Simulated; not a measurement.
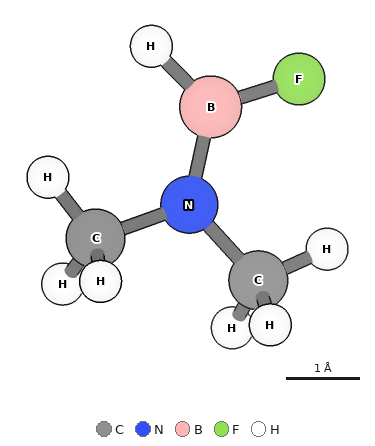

Fig. 1: The starting structure (ball-and-stick view, seen at a tilt). Bond lengths as drawn: B–F 1.34 Å, B–H 1.20 Å, B–N 1.39 Å, C–H 1.09 to 1.10 Å and C–N 1.44 Å.

## Molecular dynamics, with input and output: C₂H₇BFN (part 1 of 2)

The run: molecular dynamics of C₂H₇BFN, SMILES CN(C)BF. Method and program: RKS r2SCAN-rvv10/def2-SVP.

The geometry comes from this level: PBE0-D4/def2-TZVP.

What the program printed
```
Functional definition: r2SCAN+rVV10
  name "r2SCAN+rVV10"
  cite "Furness, Kaplan, Ning, Perdew & Sun, J. Phys. Chem. Lett. 11, 8208 (2020) doi:10.1021/acs.jpclett.0c02405"
  cite "Furness, Kaplan, Ning, Perdew & Sun, J. Phys. Chem. Lett. 11, 9248 (2020) doi:10.1021/acs.jpclett.0c03077"
  cite "Vydrov & Van Voorhis, J. Chem. Phys. 133, 244103 (2010) doi:10.1063/1.3521275"
  cite "Sabatini, Gorni & de Gironcoli, Phys. Rev. B 87, 041108(R) (2013) doi:10.1103/PhysRevB.87.041108"
  cite "Ning et al., Phys. Rev. B 106, 075422 (2022) doi:10.1103/PhysRevB.106.075422"
  parent "r2scan"
  parameter k0 = 0.174
  parameter k1 = 0.065
  parameter a1 = 4.9479
  exchange = r2scan_x(k0 = k0, k1 = k1, a1 = a1)
  correlation = r2scan_c + rvv10(11.95, 0.0093)
1196 factors; their error is unknown
mean field evaluation 1: about -7055.7504 eV, gradient 5.6e1 eV
mean field evaluation 2: about -7046.5580 eV, gradient 8.3e1 eV
mean field evaluation 4: about -7062.9692 eV, gradient 4.3e0 eV
mean field evaluation 8: about -7063.0157 eV, gradient 1.5e-1 eV
mean field evaluation 16: about -7062.9586 eV, gradient 1.3e-4 eV
mean field -7062.95856833 eV, -259.5589399410 hartree, gradient 4.0e-6 eV, S^2 0.000000; 0 other end points of the search recorded, 0 dependent functions left out
the calculation of the forces begins
reference -7062.95857825 eV, -259.5589403053 hartree; 20, 20 occupied and 85, 85 virtual orbitals, 1196 factors
md step     0: t =     0.00 fs  T =   700.0 K  F+E_penalty+E_count = -7062.95856833 eV  E_kin = 0.904820 eV  conserved = -7062.05374834 eV  (29 SCF iters)
these checks for a lower state are left out or cut short: starts, cluster_reference, orbital_swaps, neighbouring_geometries, increment
1196 factors; their error is unknown
mean field -7062.79831356 eV, -259.5530506866 hartree, gradient 2.1e-5 eV, S^2 0.000000; 0 other end points of the search recorded, 0 dependent functions left out
[... from here on the field's lines of each further geometry are left out, up to the last ...]
md step     1: t =     1.00 fs  T =   586.3 K  F+E_penalty+E_count = -7062.79831356 eV  E_kin = 0.757840 eV  conserved = -7062.04047704 eV  (30 SCF iters)
md step     2: t =     2.00 fs  T =   396.6 K  F+E_penalty+E_count = -7062.53113920 eV  E_kin = 0.512633 eV  conserved = -7062.01853198 eV  (30 SCF iters)
md step     3: t =     3.00 fs  T =   338.2 K  F+E_penalty+E_count = -7062.46076081 eV  E_kin = 0.437093 eV  conserved = -7062.02375079 eV  (31 SCF iters)
md step     4: t =     4.00 fs  T =   383.4 K  F+E_penalty+E_count = -7062.53185505 eV  E_kin = 0.495574 eV  conserved = -7062.03646818 eV  (30 SCF iters)
md step     5: t =     5.00 fs  T =   400.2 K  F+E_penalty+E_count = -7062.55375229 eV  E_kin = 0.517340 eV  conserved = -7062.03675768 eV  (31 SCF iters)
md step     6: t =     6.00 fs  T =   357.1 K  F+E_penalty+E_count = -7062.49503066 eV  E_kin = 0.461537 eV  conserved = -7062.03403475 eV  (31 SCF iters)
md step     7: t =     7.00 fs  T =   282.7 K  F+E_penalty+E_count = -7062.39553942 eV  E_kin = 0.365455 eV  conserved = -7062.03083086 eV  (31 SCF iters)
md step     8: t =     8.00 fs  T =   235.6 K  F+E_penalty+E_count = -7062.32513163 eV  E_kin = 0.304474 eV  conserved = -7062.02160987 eV  (31 SCF iters)
md step     9: t =     9.00 fs  T =   310.5 K  F+E_penalty+E_count = -7062.42112934 eV  E_kin = 0.401295 eV  conserved = -7062.02105171 eV  (31 SCF iters)
md step    10: t =    10.00 fs  T =   489.8 K  F+E_penalty+E_count = -7062.67344187 eV  E_kin = 0.633168 eV  conserved = -7062.04193665 eV  (31 SCF iters)
md step    11: t =    11.00 fs  T =   576.8 K  F+E_penalty+E_count = -7062.79476497 eV  E_kin = 0.745519 eV  conserved = -7062.05154316 eV  (31 SCF iters)
md step    12: t =    12.00 fs  T =   486.5 K  F+E_penalty+E_count = -7062.65822482 eV  E_kin = 0.628863 eV  conserved = -7062.03231957 eV  (31 SCF iters)
md step    13: t =    13.00 fs  T =   393.2 K  F+E_penalty+E_count = -7062.52516253 eV  E_kin = 0.508224 eV  conserved = -7062.02047795 eV  (31 SCF iters)
md step    14: t =    14.00 fs  T =   410.7 K  F+E_penalty+E_count = -7062.55998682 eV  E_kin = 0.530855 eV  conserved = -7062.03324832 eV  (30 SCF iters)
md step    15: t =    15.00 fs  T =   439.7 K  F+E_penalty+E_count = -7062.60089628 eV  E_kin = 0.568320 eV  conserved = -7062.03734886 eV  (31 SCF iters)
md step    16: t =    16.00 fs  T =   414.5 K  F+E_penalty+E_count = -7062.56320847 eV  E_kin = 0.535768 eV  conserved = -7062.03291566 eV  (31 SCF iters)
md step    17: t =    17.00 fs  T =   361.8 K  F+E_penalty+E_count = -7062.49285763 eV  E_kin = 0.467632 eV  conserved = -7062.03138044 eV  (30 SCF iters)
md step    18: t =    18.00 fs  T =   305.9 K  F+E_penalty+E_count = -7062.41905103 eV  E_kin = 0.395401 eV  conserved = -7062.03043123 eV  (30 SCF iters)
md step    19: t =    19.00 fs  T =   277.4 K  F+E_penalty+E_count = -7062.37495485 eV  E_kin = 0.358509 eV  conserved = -7062.02381814 eV  (31 SCF iters)
the calculation of the forces begins
reference -7062.45414879 eV, -259.5404028646 hartree; 20, 20 occupied and 85, 85 virtual orbitals, 1196 factors
1196 factors; their error is unknown
mean field evaluation 192: about -7062.4540 eV, gradient 2.9e-1 eV
mean field -7062.45413879 eV, -259.5404024973 hartree, gradient 3.3e-5 eV, S^2 0.000000; 1 other end points of the search recorded, 0 dependent functions left out
the calculation of the forces begins
reference -7062.45414879 eV, -259.5404028646 hartree; 20, 20 occupied and 85, 85 virtual orbitals, 1196 factors
md step    20: t =    20.00 fs  T =   337.5 K  F+E_penalty+E_count = -7062.45413879 eV  E_kin = 0.436214 eV  conserved = -7062.02597011 eV  (30 SCF iters)
```

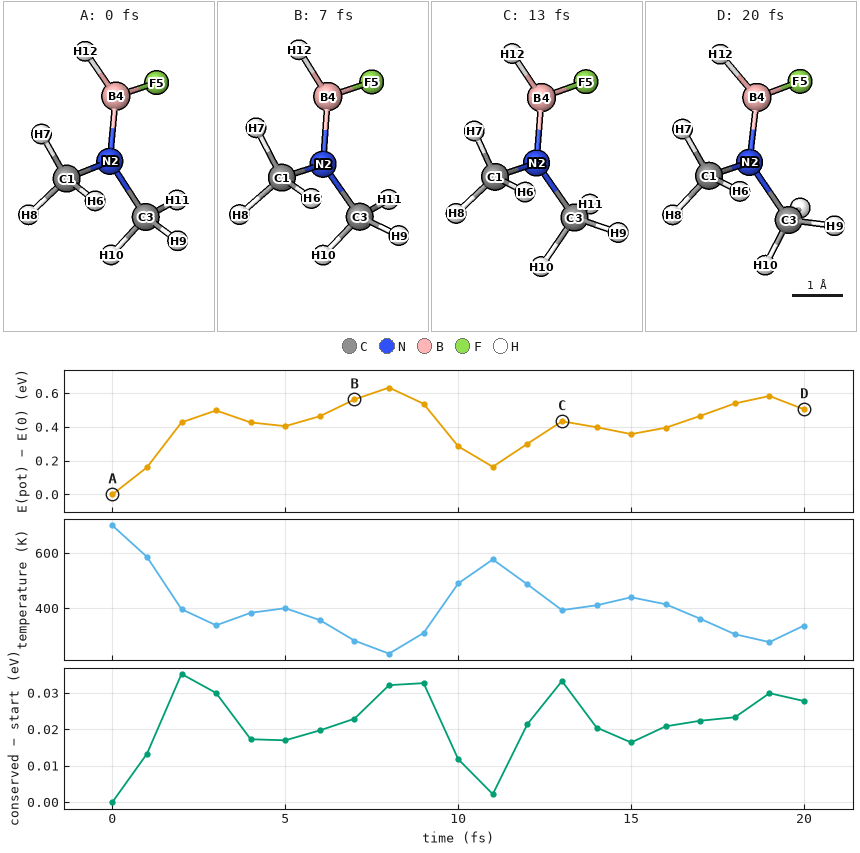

Fig. 2: Frames of the molecular dynamics (ball-and-stick, seen at a tilt) above the curves, on which the letters mark them. The trajectory kept here has 21 frames over 20 fs. The temperature starts at 700 K, ranges from 236 to 700 K and averages 409 K over the second half. The potential energy ends 0.504 eV above its first value. The conserved quantity stays within 0.035 eV. After an unweighted best fit of the last frame on the first, the root-mean-square displacement is 0.23 Å, and H11 has moved furthest (0.45 Å).

```
Total energy: -7062.45414879 eV, -259.5404028646 hartree
Atom 0 at    -0.745661     1.153022     0.193638 Å, force     0.537303    -0.445081    -0.871308 eV/Å
Atom 1 at     0.114807    -0.016727    -0.158560 Å, force    -1.926291     0.212687     1.536346 eV/Å
Atom 2 at    -0.270998    -1.323288     0.456347 Å, force     4.396756     0.202953    -2.477146 eV/Å
Atom 3 at     1.298154     0.207008    -0.821381 Å, force    -0.165570     1.900467    -0.625465 eV/Å
Atom 4 at     2.190963    -0.731680    -0.958498 Å, force     1.141486    -1.297691    -0.305922 eV/Å
Atom 5 at    -0.754727     1.372046     1.276339 Å, force    -0.140311    -0.336456     0.062205 eV/Å
Atom 6 at    -0.359381     2.101522    -0.286049 Å, force    -0.334052    -1.021901     0.129774 eV/Å
Atom 7 at    -1.757079     0.903967    -0.183713 Å, force    -0.046388     0.502417     0.314961 eV/Å
Atom 8 at     0.097686    -1.389506     1.461900 Å, force     0.451944    -0.175999     0.982907 eV/Å
Atom 9 at    -1.263820    -1.554886     0.465691 Å, force    -3.546554    -0.088944    -0.192220 eV/Å
Atom 10 at     0.212723    -2.152701    -0.197289 Å, force    -0.476075     1.169070     1.186797 eV/Å
Atom 11 at     1.487778     1.334895    -1.306737 Å, force     0.107751    -0.621523     0.259072 eV/Å
Dipole moment:    -0.434519    -0.002090     0.269064 e Å
```

Trajectory as extended XYZ (Å, eV, eV/Å), 21 frames, from step=0 to step=20
```
12
Properties=species:S:1:pos:R:3:forces:R:3 step=0 time_fs=0.0 energy=-7062.95857 temperature=700.0
C    -0.7878    1.0885    0.1844    0.1230  -0.1062  -0.0436
N     0.1491    0.0265   -0.0842   -0.1231  -0.0221   0.0735
C    -0.2388   -1.2612    0.4412    0.0592   0.1356  -0.0648
B     1.3262    0.2393   -0.7931    0.2296  -0.0967  -0.1052
F     2.1667   -0.7813   -1.0179    0.0375  -0.1185   0.0073
H    -0.9254    1.2284    1.2630   -0.0636   0.0564   0.3179
H    -0.4230    2.0227   -0.2418    0.0906   0.2760  -0.1165
H    -1.7692    0.8670   -0.2510   -0.3050  -0.0468  -0.1141
H    -0.3505   -1.2197    1.5307   -0.0443  -0.0094   0.3247
H    -1.1982   -1.5813    0.0191   -0.2874  -0.1128  -0.1100
H     0.5155   -2.0071    0.1967    0.2340  -0.2184  -0.0786
H     1.6122    1.3231   -1.2131    0.0495   0.2629  -0.0904
12
Properties=species:S:1:pos:R:3:forces:R:3 step=1 time_fs=1.0 energy=-7062.79831 temperature=586.3
C    -0.7806    1.0865    0.1808   -0.4297  -0.7114   0.7721
N     0.1375    0.0231   -0.0809    0.7405  -0.0274  -0.4700
C    -0.2296   -1.2621    0.4383   -3.0639   1.2618   0.7864
B     1.3228    0.2436   -0.7992   -0.0876  -0.7637   0.3445
F     2.1700   -0.7805   -1.0148   -0.1324   0.0453   0.0265
H    -0.9182    1.2207    1.2661   -0.0020   0.1576   0.1440
H    -0.4173    1.9832   -0.2531    0.4976   1.2866  -0.4436
H    -1.7735    0.9022   -0.2356   -0.4189  -0.2513  -0.2349
H    -0.3202   -1.2314    1.5585   -0.0840  -0.0145  -0.5269
H    -1.2580   -1.5550    0.0081    1.1599   0.0987   0.6053
H     0.4769   -1.9797    0.1969    1.6897  -1.7461  -0.7253
H     1.6115    1.3140   -1.2002    0.1309   0.6644  -0.2781
12
Properties=species:S:1:pos:R:3:forces:R:3 step=2 time_fs=2.0 energy=-7062.53114 temperature=396.6
C    -0.7737    1.0838    0.1779   -0.9955  -0.8983   1.3475
N     0.1265    0.0196   -0.0779    1.5152  -0.0519  -0.9752
C    -0.2230   -1.2621    0.4360   -4.9391   2.0174   1.5118
B     1.3193    0.2474   -0.8050   -0.3070  -1.2580   0.6918
F     2.1733   -0.7796   -1.0116   -0.2909   0.2050   0.0369
H    -0.9110    1.2145    1.2705    0.0630   0.2491  -0.0523
H    -0.4069    1.9561   -0.2686    0.7331   1.8491  -0.5981
H    -1.7819    0.9349   -0.2224   -0.3511  -0.3999  -0.2736
H    -0.2908   -1.2431    1.5811   -0.1438  -0.0010  -1.1144
H    -1.3067   -1.5277    0.0029    2.0113   0.0901   1.0029
H     0.4545   -1.9691    0.1901    2.5318  -2.7034  -1.1822
H     1.6120    1.3112   -1.1900    0.1730   0.9018  -0.3950
12
Properties=species:S:1:pos:R:3:forces:R:3 step=3 time_fs=3.0 energy=-7062.46076 temperature=338.2
C    -0.7677    1.0805    0.1760   -1.3601  -0.3309   1.4163
N     0.1164    0.0161   -0.0756    2.1766  -0.0436  -1.4235
C    -0.2202   -1.2604    0.4350   -4.8236   1.2959   1.5975
B     1.3156    0.2499   -0.8101   -0.3896  -1.4566   0.8929
F     2.1764   -0.7787   -1.0084   -0.4286   0.3524   0.0366
H    -0.9032    1.2107    1.2744    0.1169   0.3248  -0.1988
H    -0.3894    1.9467   -0.2899    0.6237   1.6207  -0.3833
H    -1.7935    0.9638   -0.2118   -0.1213  -0.4961  -0.2470
H    -0.2627   -1.2550    1.5931   -0.2083   0.0268  -1.3701
H    -1.3361   -1.4995    0.0074    2.3546  -0.0319   1.1599
H     0.4563   -1.9843    0.1720    1.9151  -2.1270  -1.0726
H     1.6142    1.3171   -1.1835    0.1446   0.8654  -0.4079
12
Properties=species:S:1:pos:R:3:forces:R:3 step=4 time_fs=4.0 energy=-7062.53186 temperature=383.4
C    -0.7627    1.0768    0.1753   -1.4798   0.7559   1.0481
N     0.1079    0.0126   -0.0742    2.7077   0.0252  -1.7971
C    -0.2214   -1.2577    0.4352   -3.4507  -0.3810   1.1273
B     1.3115    0.2512   -0.8145   -0.3390  -1.3530   0.9544
F     2.1793   -0.7775   -1.0052   -0.5404   0.4791   0.0269
H    -0.8943    1.2100    1.2764    0.1502   0.3792  -0.2590
H    -0.3660    1.9528   -0.3148    0.2358   0.8202   0.1198
H    -1.8064    0.9880   -0.2036    0.1832  -0.5526  -0.1904
H    -0.2366   -1.2665    1.5920   -0.2573   0.0584  -1.3059
H    -1.3430   -1.4717    0.0229    2.2941  -0.2107   1.1403
H     0.4764   -2.0199    0.1437    0.4511  -0.5806  -0.5379
H     1.6178    1.3312   -1.1810    0.0452   0.5600  -0.3266
12
Properties=species:S:1:pos:R:3:forces:R:3 step=5 time_fs=5.0 energy=-7062.55375 temperature=400.2
C    -0.7589    1.0738    0.1753   -1.4460   1.8325   0.5274
N     0.1012    0.0091   -0.0741    3.0826   0.1459  -2.0726
C    -0.2254   -1.2553    0.4363   -1.8600  -1.8263   0.4985
B     1.3071    0.2513   -0.8180   -0.1961  -1.0540   0.9211
F     2.1819   -0.7761   -1.0020   -0.6248   0.5775   0.0109
H    -0.8839    1.2130    1.2759    0.1606   0.4104  -0.2312
H    -0.3402    1.9668   -0.3386   -0.2140  -0.0507   0.6481
H    -1.8175    1.0069   -0.1972    0.4603  -0.5800  -0.1355
H    -0.2130   -1.2775    1.5784   -0.2691   0.0809  -0.9397
H    -1.3280   -1.4458    0.0494    1.8148  -0.4371   0.9503
H     0.5008   -2.0611    0.1102   -0.8145   0.7994   0.0185
H     1.6218    1.3507   -1.1816   -0.0938   0.1016  -0.1956
12
Properties=species:S:1:pos:R:3:forces:R:3 step=6 time_fs=6.0 energy=-7062.49503 temperature=357.1
C    -0.7563    1.0723    0.1759   -1.3195   2.5600   0.0717
N     0.0967    0.0057   -0.0754    3.2636   0.2887  -2.2237
C    -0.2308   -1.2544    0.4378   -0.2304  -2.5710  -0.0682
B     1.3025    0.2504   -0.8207   -0.0114  -0.6989   0.8426
F     2.1842   -0.7744   -0.9988   -0.6822   0.6418  -0.0081
H    -0.8721    1.2199    1.2733    0.1506   0.4179  -0.1369
H    -0.3166    1.9802   -0.3562   -0.5691  -0.6741   1.0159
H    -1.8241    1.0202   -0.1921    0.6329  -0.5835  -0.1010
H    -0.1919   -1.2877    1.5558   -0.2262   0.0868  -0.2995
H    -1.2956   -1.4242    0.0849    0.7779  -0.7163   0.5582
H     0.5175   -2.0946    0.0769   -1.5554   1.6115   0.4127
H     1.6250    1.3712   -1.1840   -0.2309  -0.3629  -0.0637
12
Properties=species:S:1:pos:R:3:forces:R:3 step=7 time_fs=7.0 energy=-7062.39554 temperature=282.7
C    -0.7547    1.0728    0.1764   -1.1031   2.8528  -0.2258
N     0.0944    0.0025   -0.0782    3.2114   0.4137  -2.2274
C    -0.2364   -1.2556    0.4393    1.6418  -2.6648  -0.4866
B     1.2980    0.2490   -0.8226    0.1802  -0.3885   0.7489
F     2.1862   -0.7724   -0.9956   -0.7132   0.6685  -0.0277
H    -0.8587    1.2307    1.2693    0.1249   0.3994  -0.0117
H    -0.2984    1.9873   -0.3640   -0.7756  -0.9675   1.1684
H    -1.8248    1.0280   -0.1880    0.6599  -0.5662  -0.0943
H    -0.1730   -1.2971    1.5304   -0.1244   0.0781   0.5061
H    -1.2557   -1.4094    0.1258   -0.9044  -1.0307  -0.0270
H     0.5193   -2.1128    0.0475   -1.8621   1.9322   0.6394
H     1.6259    1.3882   -1.1871   -0.3355  -0.7269   0.0377
```

Run time: the run behind this (12 atoms in its input) took 29 s of wall time on 4 threads of Intel Xeon 6975P-C. The command was `dft run in.yaml --threads 4 --pin off --events-out ev --progress --plain --max-ram 10444MiB`. The host was shared, so the time is rough. The program was a development build.
